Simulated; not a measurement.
# Geometry relaxation of HfN (part 1 of 2)

The run: geometry relaxation of HfN (I4/mmm, 2 atoms in the cell). Method and program: DFT PBEsol, scalar-relativistic, plane waves, PAW, no spin polarisation.

The structure derives from an entry of the Crystallography Open Database. It belongs to a series of runs on one base structure; here: film's bulk on the substrate's plane, third vector and atoms relaxed.

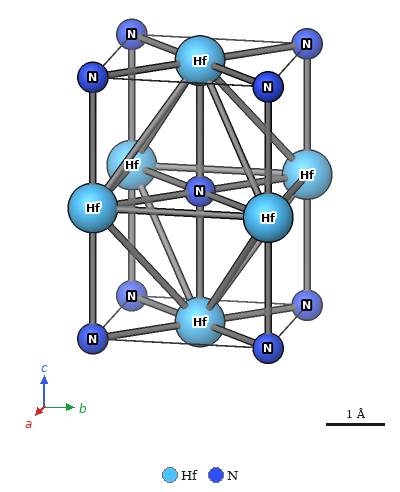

The input geometry (ball-and-stick view of the cell 2 times as large as that of the calculation, set on its symmetry axes, seen slightly off an axis). An atom can appear more than once, as a periodic image.

### The input
```yaml
crystal:
  lattice:
    - [3.0974787948, 0.0, 0.0]
    - [0.0, 3.0974787948, 0.0]
    - [1.5487393974, 1.5487393974, 2.3256207341]
  atoms:
    - { symbol: Hf, position: [0.5, 0.5, 0.0] }
    - { symbol: "N", position: [0.0, 0.0, 0.0] }
basis:
  ecutwfc: 420
kpoints:
  mp_grid: { grid: [11, 11, 15] }
hamiltonian:
  xc: pbesol
scf:
  occupations: { method: gaussian, width: 0.1 }
output:
  forces: true
  stress: true
  eigenvalues: true
relax:
  adjacent_minimum: "off"
  f_tol: 0.01
  max_steps: 50
  cell: { fix: [a, b, gamma], stress_tol: 0.1 }
```

Launched with:
```bash
dft run input.yaml --threads 2 --pin off --max-ram 5120MiB --backend cpu --events-out ev --progress --plain --runs-dir out
```

### What the program printed
```
Warning: crystal.symmetry: narrowed to the stabiliser of the k-point mesh — unitary ops 16 → 4; excluded 12 operations that carry a point of the 11×11×15 mesh (shift [0, 0, 0]) off the mesh (the run samples exactly the mesh kpoints.mp_grid names, as under crystal.symmetry.detect: false, and its converged state has the mesh's symmetry, not the crystal's; ε∞, the Born charges and the force constants of a linear response (`dielectric:` by the response, `phonons.method: dfpt`) are averaged over those of the crystal's operations that the state keeps within a tolerance, where `mesh_tensors`, `unaveraged_element` or `gamma_mean_max_change_ev_ang2` stands beside them; a row that `dielectric.field_direction` solves alone is averaged likewise, with nothing beside; a Γ-centred mesh of equal divisions is mapped onto itself by every operation and keeps the whole group, as does a half-shifted one under kpoints.further_shifts: images)
Engine: dft, aarch64-unknown-linux-gnu
Pseudopotentials: kind: paw
Pseudopotential: Hf, paw, valence charge 26, recommended cutoff 420 eV (normal), Hf.paw
Pseudopotential: N, paw, valence charge 5, recommended cutoff 420 eV (normal), N.paw
Functional definition: PBEsol
  exchange = pbesol_x
  correlation = pbesol_c
Crystal: 2 atoms, lattice volume = 22.313 Å³
Basis set: ecut = 420 eV, 443 PW (Γ), exchange–correlation on 48×48×48 points (8 copies of the dense FFT grid, shifted against one another)
Bands: 20, of which v1, the nominal top of the filled ones, is band 16 counted from 1 (15 counted from 0)
Symmetry: 4 space group operations
k-points: 498 of 1815
Non-local potential: Hf, projectors of the file, l = 0: 3, l = 1: 2, l = 2: 2, l = 3: 3
Non-local potential: N, projectors of the file, l = 0: 2, l = 1: 2, l = 2: 1
PAW form: soft (Blöchl's): semilocal exchange-correlation on the pseudo side does not see the compensation charge
PAW frozen core: Hf, regenerated for the run's functional, and the local potential with it (the file was generated under x = pbe(κ = 0.804, μ = 0.2195149727645171), c = pbe(β = 0.06672455060314922))
PAW frozen core: N, regenerated for the run's functional, and the local potential with it (the file was generated under x = pbe(κ = 0.804, μ = 0.2195149727645171), c = pbe(β = 0.06672455060314922))
PAW one-centre angular grid: Hf, 590 points (default); XC on 64 Gauss nodes
PAW one-centre angular grid: N, 110 points (default); XC on 64 Gauss nodes
Initial density: superposition of atomic densities (neutral atoms: chi_scale 0, normalization atom), corrected by the library's trained network
Initial wavefunctions: pseudopotential atomic-orbital guess
Functional: x = pbesol(κ = 0.804, μ = 0.12345679012345678), c = pbesol(β = 0.046)
SCF iter   1: F=—  HF=-15980.151206 eV  |F-HF|=—  |Δ(HF+E_count)|=         —  Δρ=9.38e-3  dr2=1.75e-2  ethr=1.77e-3  ⟨swp⟩=4.9  Hψ=42828  notcnv=0
preconditioner: auto → Kerker (q_TF=auto, 2.882 Å⁻¹)  [metal: Δε(μ)=0.003 eV  Ē_g=19.097 eV  σ=0.100 eV  W_gap=0.01  n_scr=14 (ndim 8)  ℏωp=42.3 eV  f_vac=0.000  D(μ)=0.62/eV (n_scr^D=0)]
SCF iter   2: F=—  HF=-15980.146695 eV  |F-HF|=—  |Δ(HF+E_count)|=   4.51e-3  Δρ=2.57e-3  dr2=1.10e-3  ethr=5.64e-5  ⟨swp⟩=1.5  Hψ=14331  notcnv=0
SCF iter   3: F=—  HF=-15980.146494 eV  |F-HF|=—  |Δ(HF+E_count)|=   2.02e-4  Δρ=9.04e-4  dr2=1.09e-4  ethr=3.56e-6  ⟨swp⟩=2.0  Hψ=12036  notcnv=0
SCF iter   4: F=—  HF=-15980.146485 eV  |F-HF|=—  |Δ(HF+E_count)|=   8.65e-6  Δρ=2.72e-4  dr2=1.19e-5  ethr=3.53e-7  ⟨swp⟩=2.0  Hψ=17494  notcnv=0
SCF iter   5: F=—  HF=-15980.146464 eV  |F-HF|=—  |Δ(HF+E_count)|=   2.06e-5  Δρ=9.55e-5  dr2=1.52e-6  ethr=3.84e-8  ⟨swp⟩=2.0  Hψ=17531  notcnv=0
SCF iter   6: F=-15980.146466 eV  HF=-15980.146466 eV  |F-HF|=5.45e-8  |Δ(HF+E_count)|=   1.30e-6  Δρ=2.45e-5  dr2=7.89e-8  ethr=3.23e-10  ⟨swp⟩=4.6  Hψ=48834  notcnv=0
SCF 1 converged in 6 iterations: F = -15980.146466 eV  dr2 = 7.89e-8
  greatest PAW one-centre occupation: 0.998 electrons in one spin orbital (limit 2), on the Hf atom at site 0 (counted from 0), in its partial waves of l = 3
relax step   1: F+E_penalty+E_count = -15980.14646571 eV  Δ(F+E_penalty+E_count) = +0.000e0 eV  max|allowed force component| = 1.302e-29 eV/Å  Δτ_max = 0.0000 Å  P = +8.921 GPa  Ω = 22.313 Å³  fix = [a, b, gamma]  reactions: a +19.555, b +19.555 GPa; gamma +0.036 GPa/rad  (6 SCF iters, dr2 threshold 1.00e-7 eV, accepted)
Crystal: 2 atoms, lattice volume = 21.704 Å³
Basis set: ecut = 420 eV, 415 PW (Γ), exchange–correlation on 48×48×48 points (8 copies of the dense FFT grid, shifted against one another)
Initial density: handed on by an earlier stage of this run
Initial wavefunctions: those handed on with the density
iter 1 solved again at ethr=2.20e-5 eV; its pass at ethr=3.10e-3 eV (dr2=6.83e-3 eV) is discarded
SCF iter   1: F=—  HF=-15980.169840 eV  |F-HF|=—  |Δ(HF+E_count)|=         —  Δρ=6.68e-3  dr2=7.04e-3  ethr=2.20e-5  ⟨swp⟩=1.7  Hψ=58035  notcnv=0
preconditioner: auto → Kerker (q_TF=auto, 2.895 Å⁻¹)  [metal: Δε(μ)=0.003 eV  Ē_g=19.259 eV  σ=0.100 eV  W_gap=0.02  n_scr=14 (ndim 8)  ℏωp=42.9 eV  f_vac=0.000  D(μ)=0.64/eV (n_scr^D=0)]
SCF iter   2: F=—  HF=-15980.167991 eV  |F-HF|=—  |Δ(HF+E_count)|=   1.85e-3  Δρ=3.53e-3  dr2=2.09e-3  ethr=2.20e-5  ⟨swp⟩=2.2  Hψ=12240  notcnv=0
SCF iter   3: F=—  HF=-15980.167283 eV  |F-HF|=—  |Δ(HF+E_count)|=   7.08e-4  Δρ=1.14e-3  dr2=2.81e-4  ethr=6.73e-6  ⟨swp⟩=2.2  Hψ=15603  notcnv=0
SCF iter   4: F=—  HF=-15980.167068 eV  |F-HF|=—  |Δ(HF+E_count)|=   2.15e-4  Δρ=5.06e-4  dr2=4.25e-5  ethr=9.07e-7  ⟨swp⟩=2.0  Hψ=17694  notcnv=0
SCF iter   5: F=—  HF=-15980.167055 eV  |F-HF|=—  |Δ(HF+E_count)|=   1.26e-5  Δρ=2.33e-4  dr2=4.88e-6  ethr=1.37e-7  ⟨swp⟩=2.1  Hψ=16865  notcnv=0
SCF iter   6: F=—  HF=-15980.167055 eV  |F-HF|=—  |Δ(HF+E_count)|=   2.30e-7  Δρ=3.36e-5  dr2=1.24e-7  ethr=6.45e-10  ⟨swp⟩=4.5  Hψ=52583  notcnv=0
SCF iter   7: F=-15980.167055 eV  HF=-15980.167055 eV  |F-HF|=9.09e-10  |Δ(HF+E_count)|=  2.11e-10  Δρ=5.33e-6  dr2=2.45e-9  ethr=4.00e-10  ⟨swp⟩=4.6  Hψ=39903  notcnv=0
SCF 2 converged in 7 iterations: F = -15980.167055 eV  dr2 = 2.45e-9
relax step   2: F+E_penalty+E_count = -15980.16705506 eV  Δ(F+E_penalty+E_count) = -2.059e-2 eV  max|allowed force component| = 2.465e-31 eV/Å  Δτ_max = 0.0000 Å  P = +16.503 GPa  Ω = 21.704 Å³  energy of the carried Pulay correction = +1.880e-3 eV  fix = [a, b, gamma]  reactions: a +23.156, b +23.156 GPa; gamma -0.076 GPa/rad  (7 SCF iters, dr2 threshold 2.00e-7 eV, accepted)
Crystal: 2 atoms, lattice volume = 21.826 Å³
Basis set: ecut = 420 eV, 427 PW (Γ), exchange–correlation on 48×48×48 points (8 copies of the dense FFT grid, shifted against one another)
iter 1 solved again at ethr=9.62e-7 eV; its pass at ethr=3.10e-3 eV (dr2=2.98e-4 eV) is discarded
SCF iter   1: F=—  HF=-15980.167934 eV  |F-HF|=—  |Δ(HF+E_count)|=         —  Δρ=1.46e-3  dr2=3.39e-4  ethr=9.62e-7  ⟨swp⟩=2.1  Hψ=53676  notcnv=0
preconditioner: auto → Kerker (q_TF=auto, 2.893 Å⁻¹)  [metal: Δε(μ)=0.012 eV  Ē_g=19.250 eV  σ=0.100 eV  W_gap=0.07  n_scr=14 (ndim 8)  ℏωp=42.8 eV  f_vac=0.000  D(μ)=0.68/eV (n_scr^D=0)]
SCF iter   2: F=—  HF=-15980.167848 eV  |F-HF|=—  |Δ(HF+E_count)|=   8.54e-5  Δρ=7.78e-4  dr2=1.02e-4  ethr=9.62e-7  ⟨swp⟩=2.0  Hψ=11007  notcnv=0
SCF iter   3: F=—  HF=-15980.167807 eV  |F-HF|=—  |Δ(HF+E_count)|=   4.12e-5  Δρ=2.40e-4  dr2=1.32e-5  ethr=3.29e-7  ⟨swp⟩=2.2  Hψ=15260  notcnv=0
SCF iter   4: F=—  HF=-15980.167800 eV  |F-HF|=—  |Δ(HF+E_count)|=   7.12e-6  Δρ=1.06e-4  dr2=1.73e-6  ethr=4.25e-8  ⟨swp⟩=2.0  Hψ=17702  notcnv=0
SCF iter   5: F=—  HF=-15980.167799 eV  |F-HF|=—  |Δ(HF+E_count)|=   1.27e-6  Δρ=5.35e-5  dr2=2.60e-7  ethr=5.59e-9  ⟨swp⟩=2.0  Hψ=17020  notcnv=0
SCF iter   6: F=-15980.167799 eV  HF=-15980.167799 eV  |F-HF|=7.55e-9  |Δ(HF+E_count)|=   1.11e-8  Δρ=7.42e-6  dr2=9.46e-9  ethr=6.45e-10  ⟨swp⟩=4.8  Hψ=37215  notcnv=0
SCF 3 converged in 6 iterations: F = -15980.167799 eV  dr2 = 9.46e-9
relax step   3: F+E_penalty+E_count = -15980.16779875 eV  Δ(F+E_penalty+E_count) = -7.437e-4 eV  max|allowed force component| = 3.944e-31 eV/Å  Δτ_max = 0.0000 Å  P = +14.821 GPa  Ω = 21.826 Å³  energy of the carried Pulay correction = +1.497e-3 eV  fix = [a, b, gamma]  reactions: a +22.379, b +22.379 GPa; gamma -0.061 GPa/rad  (6 SCF iters, dr2 threshold 2.00e-7 eV, accepted)
Crystal: 2 atoms, lattice volume = 21.816 Å³
iter 1 solved again at ethr=2.46e-8 eV; its pass at ethr=3.10e-3 eV (dr2=7.61e-6 eV) is discarded
SCF iter   1: F=—  HF=-15980.167922 eV  |F-HF|=—  |Δ(HF+E_count)|=         —  Δρ=2.35e-4  dr2=8.64e-6  ethr=2.46e-8  ⟨swp⟩=3.1  Hψ=55687  notcnv=0
preconditioner: auto → Kerker (q_TF=auto, 2.893 Å⁻¹)  [metal: Δε(μ)=0.004 eV  Ē_g=19.249 eV  σ=0.100 eV  W_gap=0.02  n_scr=14 (ndim 8)  ℏωp=42.8 eV  f_vac=0.000  D(μ)=0.67/eV (n_scr^D=0)]
SCF iter   2: F=—  HF=-15980.167919 eV  |F-HF|=—  |Δ(HF+E_count)|=   3.07e-6  Δρ=1.41e-4  dr2=3.58e-6  ethr=2.46e-8  ⟨swp⟩=1.0  Hψ=9975  notcnv=0
SCF iter   3: F=—  HF=-15980.167918 eV  |F-HF|=—  |Δ(HF+E_count)|=   1.29e-6  Δρ=3.16e-5  dr2=2.47e-7  ethr=1.16e-8  ⟨swp⟩=2.1  Hψ=15669  notcnv=0
SCF iter   4: F=-15980.167918 eV  HF=-15980.167918 eV  |F-HF|=2.53e-8  |Δ(HF+E_count)|=   1.87e-7  Δρ=1.73e-5  dr2=3.69e-8  ethr=6.45e-10  ⟨swp⟩=5.8  Hψ=48198  notcnv=0
SCF 4 converged in 4 iterations: F = -15980.167918 eV  dr2 = 3.69e-8
relax step   4: F+E_penalty+E_count = -15980.16791789 eV  Δ(F+E_penalty+E_count) = -1.191e-4 eV  max|allowed force component| = 9.861e-32 eV/Å  Δτ_max = 0.0000 Å  P = +14.961 GPa  Ω = 21.816 Å³  energy of the carried Pulay correction = +1.530e-3 eV  fix = [a, b, gamma]  reactions: a +22.441, b +22.441 GPa; gamma -0.060 GPa/rad  (4 SCF iters, dr2 threshold 2.00e-7 eV, accepted)
Initial wavefunctions: pseudopotential atomic-orbital guess (no wavefunctions were taken with the density)
iter 1 solved again at ethr=9.81e-9 eV; its pass at ethr=3.10e-3 eV (dr2=3.04e-6 eV) is discarded
SCF iter   1: F=—  HF=-15980.166554 eV  |F-HF|=—  |Δ(HF+E_count)|=         —  Δρ=1.33e-4  dr2=5.21e-7  ethr=9.81e-9  ⟨swp⟩=3.5  Hψ=72617  notcnv=0
preconditioner: auto → Kerker (q_TF=auto, 2.893 Å⁻¹)  [metal: Δε(μ)=0.005 eV  Ē_g=19.249 eV  σ=0.100 eV  W_gap=0.03  n_scr=14 (ndim 8)  ℏωp=42.8 eV  f_vac=0.000  D(μ)=0.67/eV (n_scr^D=0)]
SCF iter   2: F=—  HF=-15980.166554 eV  |F-HF|=—  |Δ(HF+E_count)|=   7.82e-7  Δρ=7.27e-5  dr2=2.27e-7  ethr=1.68e-9  ⟨swp⟩=2.0  Hψ=17703  notcnv=0
SCF iter   3: F=—  HF=-15980.166554 eV  |F-HF|=—  |Δ(HF+E_count)|=   1.32e-7  Δρ=3.98e-5  dr2=5.76e-8  ethr=7.31e-10  ⟨swp⟩=2.1  Hψ=14432  notcnv=0
SCF iter   4: F=—  HF=-15980.166554 eV  |F-HF|=—  |Δ(HF+E_count)|=   6.34e-8  Δρ=6.26e-6  dr2=3.39e-9  ethr=1.86e-10  ⟨swp⟩=2.1  Hψ=15405  notcnv=0
SCF iter   5: F=—  HF=-15980.166554 eV  |F-HF|=—  |Δ(HF+E_count)|=  2.36e-10  Δρ=1.50e-6  dr2=5.33e-10  ethr=1.09e-11  ⟨swp⟩=2.0  Hψ=17699  notcnv=0
SCF iter   6: F=-15980.166554 eV  HF=-15980.166554 eV  |F-HF|=4.00e-11  |Δ(HF+E_count)|=  8.37e-11  Δρ=4.73e-7  dr2=4.49e-11  ethr=1.00e-12  ⟨swp⟩=3.2  Hψ=44772  notcnv=0
SCF 5 converged in 6 iterations: F = -15980.166554 eV  dr2 = 4.49e-11
relax step   5: F+E_penalty+E_count = -15980.16655381 eV  Δ(F+E_penalty+E_count) = +1.364e-3 eV  max|allowed force component| = 6.311e-30 eV/Å  Δτ_max = 0.0000 Å  P = +14.881 GPa  Ω = 21.816 Å³  fix = [a, b, gamma]  reactions: a +22.381, b +22.381 GPa; gamma -0.061 GPa/rad  stress off target by 1.20e-1 GPa on what of the cell is left free  SCF on the basis re-selected at this cell (its energy is not comparable with the rows above)  (6 SCF iters)
basis re-selected at this cell: Δ(F+E_penalty+E_count) = +1.364e-3 eV, ΔP = -0.080 GPa vs the last step (what re-selecting the basis moved, of the pressure what is left beyond the Pulay correction that the steps carried, after the strain that the cell walked since its last selection, with what the two solves' SCF thresholds leave and, on support functions, any second-order correction that the steps lacked; it is no measure of the basis error at this ecutwfc). This SCF's stress stands 1.20e-1 GPa from its target on what of the cell is left free (relax.cell.stress_tol is 1.00e-1 GPa) and its largest allowed force component is 6.31e-30 eV/Å (relax.f_tol is 1.00e-2 eV/Å): not within both, so this SCF does not close the relaxation
Crystal: 2 atoms, lattice volume = 21.812 Å³
iter 1 solved again at ethr=1.02e-9 eV; its pass at ethr=3.10e-3 eV (dr2=3.15e-7 eV) is discarded
```

Time and hardware: the PBEsol cell relaxation behind this (2 atoms in its input) needed 42 s on 2 threads of Arm Neoverse V2, with a peak memory of 0.49 GiB. The host was shared, and the program was a development build.
